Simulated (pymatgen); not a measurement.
# BaBiO₃ seen with X-rays and with neutrons

BaBiO₃ in the monoclinic space group C2/m, a = 10.646 Å, b = 6.145 Å, c = 6.191 Å and β = 125.4°. Both patterns were computed from this one structure by kinematic theory, for Cu Kα radiation (1.5418 Å) and neutrons of 1.594 Å (nuclear scattering alone). The axis Q = 4π sin θ/λ doesn’t depend on the wavelength, so lines of the same planes stand at the same place.

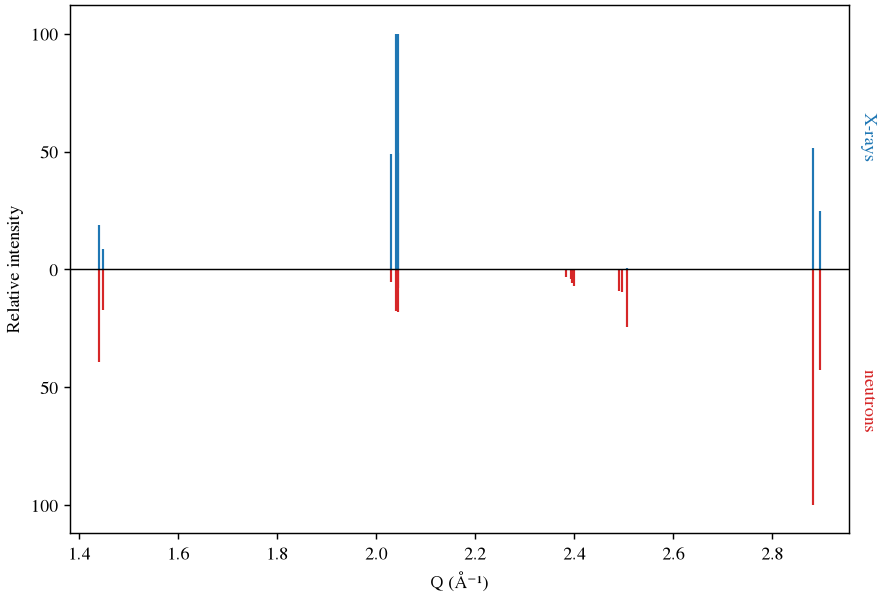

In the range that both cover, (111) (d = 3.079 Å) is the strongest line with X-rays and (222̄) (d = 2.181 Å) with neutrons. (222̄) goes from 51 % with X-rays to 100 % with neutrons. (111) goes from 100 % with X-rays to 18 % with neutrons. X-rays scatter from electrons, so Bi with 83 of them outweighs O with 8, and the atoms' scattering falls off towards high Q. Neutrons scatter from nuclei, without such a fall-off, and with scattering lengths that have nothing to do with the number of electrons: 8.5 fm for Bi, 5.1 fm for Ba and 5.8 fm for O. The X-ray pattern was computed with B factors of 0.7 to 1.5 Å², the neutron pattern with B factors of 0.9 to 2.0 Å². Both patterns are scaled to their strongest line in the range shown, and some weak lines are left out.

Run times and hardware (pymatgen, BaBiO3), all on 1 thread of Arm Neoverse V2, shared host:

| run | wall time |
| --- | --- |
| X-ray powder pattern | 1.2 s |
| neutron powder pattern | 1.2 s |
